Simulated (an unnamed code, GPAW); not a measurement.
## Energy-loss spectra of BiAs (model structure) at finite momentum

What would EELS show for BiAs (model structure) at finite q? The cell was made here by substitution or stacking, whether or not such a phase is known. The cell is first relaxed with the unnamed code.

Program: GPAW 26.7.0. Level of theory: DFT, PBE, plane-wave PAW (GPAW data sets), scalar-relativistic, RPA, finite momentum transfer. Results are calculated unless marked as measured.

## (1) The starting structure

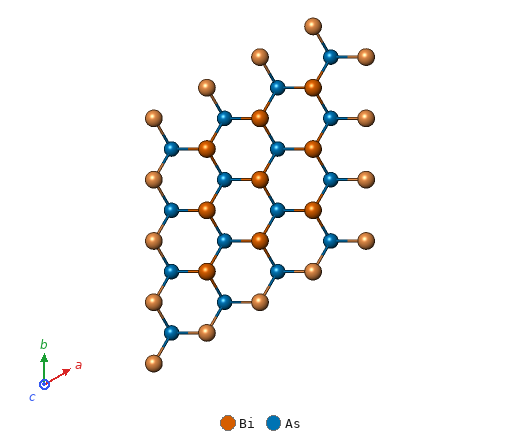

Start, viewed from above; bismuth orange, arsenic blue. 3×3×1 cells are drawn. Some periodic images of atoms are drawn too.

The cell holds 2 atoms: 1 Bi and 1 As. Its edges and angles: a = 4.193 Å, b = 4.193 Å, c = 26.672 Å, α = 90.0°, β = 90.0°, γ = 60.0°. All Sb replaced by Bi in a single layer of SbAs. Vacuum lies along c. The height across the vacuum is the one that the program set for its solve, not the one typed.

Coordinates:

```cif
data_structure
_symmetry_space_group_name_H-M 'P 1'
_symmetry_Int_Tables_number 1
_cell_length_a 4.1931
_cell_length_b 4.1931
_cell_length_c 26.6719
_cell_angle_alpha 90.000
_cell_angle_beta 90.000
_cell_angle_gamma 60.000
_cell_volume 406.11
loop_
_atom_site_label
_atom_site_type_symbol
_atom_site_fract_x
_atom_site_fract_y
_atom_site_fract_z
_atom_site_occupancy
Bi1 Bi 0.66667 0.66667 0.35296 1
As2 As 0.00000 0.00000 0.29912 1
```

## (2) Relaxation

The structure was built or cut out here, so it is relaxed before any spectrum is computed.

This step: DFT, PBE, plane-wave PAW, default files, scalar-relativistic, relaxation (unnamed code).

Input file input.yaml:

```yaml
crystal:
  lattice:
    - [4.1930637839, 0.0, 0.0]
    - [2.096531892, 3.6312997566, 0.0]
    - [0.0, 0.0, 17.39222307]
  atoms:
    - { symbol: Bi, position: [0.6666666667, 0.6666666667, 0.54128088] }
    - { symbol: As, position: [0.0, 0.0, 0.45871912] }
  periodic: [true, true, false]
kpoints:
  mp_grid: { grid: [6, 6, 1] }
scf:
  occupations: { method: fermi_dirac, width: 0.05 }
hamiltonian:
  xc: pbe
output:
  forces: true
  stress: true
relax:
  f_tol: 0.02
  max_steps: 50
  cell: {}
```

Launch:

```sh
dft run input.yaml --threads 1 --pin off --max-ram 4096MiB --backend cpu --events-out ev --progress --plain --runs-dir out
```

Numbers of over 12 decimals in the logs are rounded to 6 here.

What it wrote:

```text
[...]
--- Relaxed structure (6 steps of the walk, 5 accepted, 1 SCFs on fresh bases) ---
  F+E_penalty+E_count = -17252.47527113 eV   max|allowed force component| = 1.932e-3 eV/Å   (the final SCF, on the basis selected at the relaxed cell)
  cell:  # Å, volume = 370.4345 Å³
    - [4.004642, -2.7570256272632003e-11, 0]
    - [2.002321, 3.468122, 0]
    - [0, 0, 26.671865]
  atoms:
    - { symbol: Bi, position: [0.666667, 0.666667, 0.355018] }
    - { symbol: As, position: [1.599224587641545e-17, 0, 0.297063] }
[key lines of the parts left out:]
SCF converged after 7 iterations
Free energy (F): -17252.475271 eV
Fermi energy:    -4.267992 eV
P = ½ c Tr σ = 0.0050 N/m
```

Elapsed: 33 s, on 1 thread of Arm Neoverse V1, shared host; peak memory 0.48 GiB.

With the open boundary the program solves in a cell lengthened to 26.7 Å along the normal; volumes below are of that cell.

The steps of the relaxation:

```tsv
step	energy less that of the first step (eV)	largest force component (eV/Å)	volume (Å³)
1	0.0000	0.3712	406.11
2	0.0167	1.2068	382.40
3	-0.0473	0.0778	394.49
4	-0.0703	0.1296	384.17
5	-0.0834	0.0452	369.21
6	-0.0836	0.0017	370.43
7*	-0.0827	0.0019	370.43
```

Relaxation steps marked * repeat the geometry before them on a plane-wave basis chosen anew for their cell, so energy and pressure can jump there. Relaxation step 2 was tried and not accepted.

The run keeps the 6 symmetry operations that it works with, so distortions that break them were not tested.

```tsv
cell as run	before	after	change
a (Å)	4.193	4.005	-4.5 %
b (Å)	4.193	4.005	-4.5 %
```

The atoms that moved most (Å, along periodic axes as changes of fractional coordinates times the final cell, across vacuum about the mean position):

```tsv
atom	dx	dy	dz	length
Bi1	0.000	0.000	0.055	0.055
As2	0.000	0.000	-0.055	0.055
```

Final coordinates:

```
Bi As
1.0
     4.00464    0.00000    0.00000
     2.00232    3.46812    0.00000
     0.00000    0.00000   26.67187
Bi As
1 1
Direct
  0.66667 0.66667 0.35502
  0.00000 0.00000 0.29706
```

The relaxation ends with a largest force component of 0.0019 eV/Å.

## (3) Ground state

The self-consistent density comes first; it also tells whether there is a gap, which decides the occupations and the need for a Drude term.

This step: DFT, PBE, plane-wave PAW (GPAW data sets), scalar-relativistic, ground state (GPAW 26.7.0).

The cell differs from the one that the last finished run ended in (c 26.672 → 17.392 Å).

Input file gs.py:

```python
from ase import Atoms
from ase.dft.bandgap import bandgap
from gpaw import GPAW, PW, FermiDirac

atoms = Atoms(['Bi', 'As'],
              cell=[[4.004642134691, -0.000000000029, 0.000000000000],
                    [2.002321067370, 3.468121821693, 0.000000000000],
                    [0.000000000000, 0.000000000000, 17.392223070000]],
              scaled_positions=[[0.666666666667, 0.666666666667, 0.544438812700],
                                [0.000000000000, 0.000000000000, 0.455561187300]],
              pbc=[True, True, False])
atoms.calc = GPAW(mode=PW(450), xc='PBE', kpts={'size': (7, 7, 1), 'gamma': True},
                  occupations=FermiDirac(0.05), maxiter=150, txt='gs.txt')
print('energy (eV)', atoms.get_potential_energy())
print('Fermi level (eV)', atoms.calc.get_fermi_level())
print('valence electrons', atoms.calc.get_number_of_electrons())
print('gap (eV)', bandgap(atoms.calc, output=None)[0])
print('direct gap (eV)', bandgap(atoms.calc, direct=True, output=None)[0])
atoms.calc.write('gs.gpw')
```

Launch:

```sh
OMP_NUM_THREADS=1 python gs.py
```

What it wrote:

```text
__  _  _
 | _ |_)|_||  |
 |__||  | ||/\| - 26.7.0

Versions:
  Python: 3.12.14
  ASE:    3.29.0
  Numpy:  2.5.5
  Scipy:  1.18.1
  Libxc:  7.0.0

Input parameters:
  mode=PW(ecut=450.000000),
  kpts=MonkhorstPack(size=(7, 7, 1), gamma=True),
  maxiter=150,
  occupations=Occupations(name='fermi-dirac', width=0.05, fixmagmom=False),
  xc=XC(name='PBE')

Diagonalizing LCAO Hamiltonian
Converting LCAO to pw mode

[...]
|          3 |       -24.775 |     2.000 |
[...]
|         11 |         0.894 |     0.000 |
|         12 |         0.894 |     0.000 |

Gap: 1.095 eV
Transition (v -> c):
  (s=0, k=0, n=9, [0.00, 0.00, 0.00]) -> (s=0, k=0, n=10, [0.00, 0.00, 0.00])
No difference between direct/indirect transitions
vacuum-level: 2.495  # V

--- standard output ---
energy (eV) -9.142422
Fermi level (eV) -1.791680
valence electrons 20.0
gap (eV) 1.094532
direct gap (eV) 1.094532
[key lines of the parts left out:]
Converged in 11 steps
Free energy:      -9.142423
dipole moment: (-17.444885, -10.071809, 0.097517)  # |e|*Ang
```

This step gave:

| Item | Value |
| --- | --- |
| energy | -9.142 eV |
| Fermi energy | -1.792 eV |
| gap on the k-mesh | 1.095 eV |
| direct gap on the mesh | 1.095 eV |
| electrons | 20 |

There is a gap, 1.09 eV on this mesh (points off the mesh can give less).

## (4) Bands for the response

At the fixed density, many empty bands are solved on the mesh of the response, since the spectrum sums over them.

This step: DFT, PBE, plane-wave PAW (GPAW data sets), scalar-relativistic, bands at fixed density (GPAW 26.7.0).

Input file nscf.py:

```python
from ase.dft.bandgap import bandgap
from gpaw import GPAW, FermiDirac

calc = GPAW('gs.gpw').fixed_density(kpts={'size': (18, 18, 1), 'gamma': True}, nbands=51, convergence={'bands': 45},
                                    occupations=FermiDirac(0.001), txt='nscf.txt')
print('gap (eV)', bandgap(calc, output=None)[0])
print('direct gap (eV)', bandgap(calc, direct=True, output=None)[0])
print('top band over the Fermi level (eV)', min(calc.get_eigenvalues(kpt=k)[44] for k in range(len(calc.get_ibz_k_points()))) - calc.get_fermi_level())
calc.write('full.gpw', mode='all')
```

Launch:

```sh
OMP_NUM_THREADS=1 python nscf.py
```

What it wrote:

```text
Diagonalizing LCAO Hamiltonian
Converting LCAO to pw mode
convergence criteria:
- Maximum integral of absolute [eigenst]ate change: 4e-08 eV^2 / valence electron
maximum number of iterations: 150

SCF iterations
|iter     |      energy | eigst |  dens |
|iter:   1||             | +3.57 |       |
|iter:   2||             | +2.09 |       |
|iter:   3||             | +1.02 |       |
[...]
|iter:  12||             | -6.38 |       |
|iter:  13||             | -6.95 |       |
|iter:  14||             | -7.51c|       |
SCF steps: 14
  __  _  _
 | _ |_)|_||  |
 |__||  | ||/\| - 26.7.0

Versions:
  Python: 3.12.14
  ASE:    3.29.0
  Numpy:  2.5.5
  Scipy:  1.18.1
  Libxc:  7.0.0

Input parameters:
  mode=PW(ecut=450.000000),
  convergence={'bands': 45},
  gpts=array([20, 20, 90]),
  kpts=MonkhorstPack(size=(18, 18, 1), gamma=True),
  maxiter=150,
  nbands=51,
  occupations=Occupations(name='fermi-dirac', width=0.001, fixmagmom=False),
  parallel={},
  xc=XC(name='PBE')

--- standard output ---
gap (eV) 1.094532
direct gap (eV) 1.094532
top band over the Fermi level (eV) 16.607934
```

## (5) Loss at finite momentum

The inverse dielectric function at finite momentum is what electrons and inelastic X-rays measure.

This step: DFT, PBE, plane-wave PAW (GPAW data sets), scalar-relativistic, RPA, finite momentum transfer (GPAW 26.7.0).

Input file eels.py:

```python
import numpy as np
from gpaw.response.df import DielectricFunction

df = DielectricFunction('full.gpw', frequencies={'type': 'nonlinear', 'domega0': 0.03, 'omega2': 8},
                        ecut=50,
                        eta=0.2,
                        nbands=45,
                        truncation='2D',
                        txt='df.txt')
for i, q_c in enumerate([[0.1111111111, 0.0000000000, 0.0000000000], [0.2222222222, 0.0000000000, 0.0000000000], [0.5000000000, 0.0000000000, 0.0000000000]]):
    df.get_eels_spectrum(xc='RPA', q_c=np.array(q_c), filename=f'eels_{i}.csv')
```

Launch:

```sh
OMP_NUM_THREADS=1 python eels.py
```

What it wrote:

```text
Using integrator: PointIntegrator
NonLinearFrequencyDescriptor(from 0.000 to 41.107 eV, 439 points)
Nonperiodic BCs:  [False False  True]
Using integrator: PointIntegrator
NonLinearFrequencyDescriptor(from 0.000 to 41.107 eV, 439 points)
Nonperiodic BCs:  [False False  True]

Calculating chi0 body with:
    Ground state adapter containing:
    Number of spins: 1
    Number of kpoints: 324
    Number of irreducible kpoints: 37
    Number of completely occupied states: 10
    Number of partially occupied states: 10

    Linear response parametrization:
    q_c: [0.1111111111, 0.0, 0.0]
    Number of frequency points: 439
    Planewave cutoff: 50.0
    Number of bands: 45
    Number of planewaves: 198
    Broadening (eta): 0.2

Integrating chi0 body.

Symmetries of q_c:
    Direct symmetries (Uq -> q): 2
    Indirect symmetries (TUq -> q): 0
In total 2 allowed symmetries.

171 groups of equivalent kpoints. 47.222222% reduction.

Integral kind: spectral function
```

Numbers from this step:

| Item | Value |
| --- | --- |
| centre of weight of the strongest loss peak in the window | 8.674 eV |

The loss function −Im 1/ε(q,E) has structure finer than the step of the table below, so its rows give means over 1 eV, whole bins alone (the curve runs from 0 to 16.5 eV). Peaks (eV: height): q = 0.20 Å⁻¹ 8.5: 1.12, 10.1: 0.939; q = 0.40 Å⁻¹ 7.3: 0.573, 12.0: 0.599; q = 0.91 Å⁻¹ 7.4: 0.287.

The momentum lies along (0.87, -0.50, 0.00); shown as far as the bands summed reach, 17 eV; for a sheet the height is as the program scales it; sum at mesh points, not converged in k. Loss function −Im 1/ε(q,E) against energy loss; means over each step:

```tsv
energy loss (eV)	q = 0.20 Å⁻¹	q = 0.40 Å⁻¹	q = 0.91 Å⁻¹
1	0.00907	0.00424	0.00207
2	0.0607	0.0292	0.0129
3	0.110	0.0488	0.0298
4	0.196	0.0769	0.0518
5	0.279	0.117	0.0813
6	0.543	0.200	0.103
7	0.977	0.459	0.185
8	1.02	0.460	0.206
9	0.961	0.435	0.134
10	0.888	0.469	0.127
11	0.750	0.563	0.144
12	0.566	0.575	0.163
13	0.404	0.533	0.177
14	0.315	0.486	0.211
15	0.272	0.402	0.256
16	0.287	0.404	0.314
```

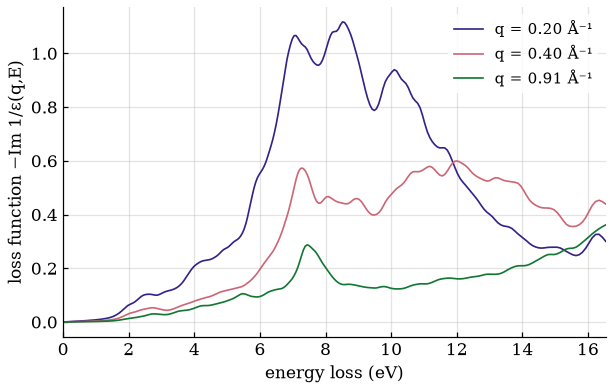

Loss function −Im 1/ε(q,E) against energy loss.

## (6) Results

| Quantity | Value |
| --- | --- |
| centre of weight of the strongest loss peak in the window (loss at finite momentum, q = 0.20 per Å) | 8.67 eV |

What this shows: At q = 0.20 Å⁻¹ the loss function has distinct maxima near 7.1 eV, 8.5 eV and 10.1 eV. Heights and fine structure depend on the k-mesh and the broadening typed. Spin-orbit coupling is left out although heavy atoms are present. The window ends at 17 eV, and stronger loss can lie above it. Excitons are missing, and the PBE gap shifts the onset of loss.

[Machine, clock and banner lines and Python warnings are left out of the logs.]

[Logs are printed without paths, hosts, clocks, repeated set-up lines and the standing remarks that a program may print on its own settings, such as how far it seeks lower states.]

[Hosts, paths, dates, database ids (printed as entryN), source tags and the programs' standing remarks are cut or masked in the printed files.]
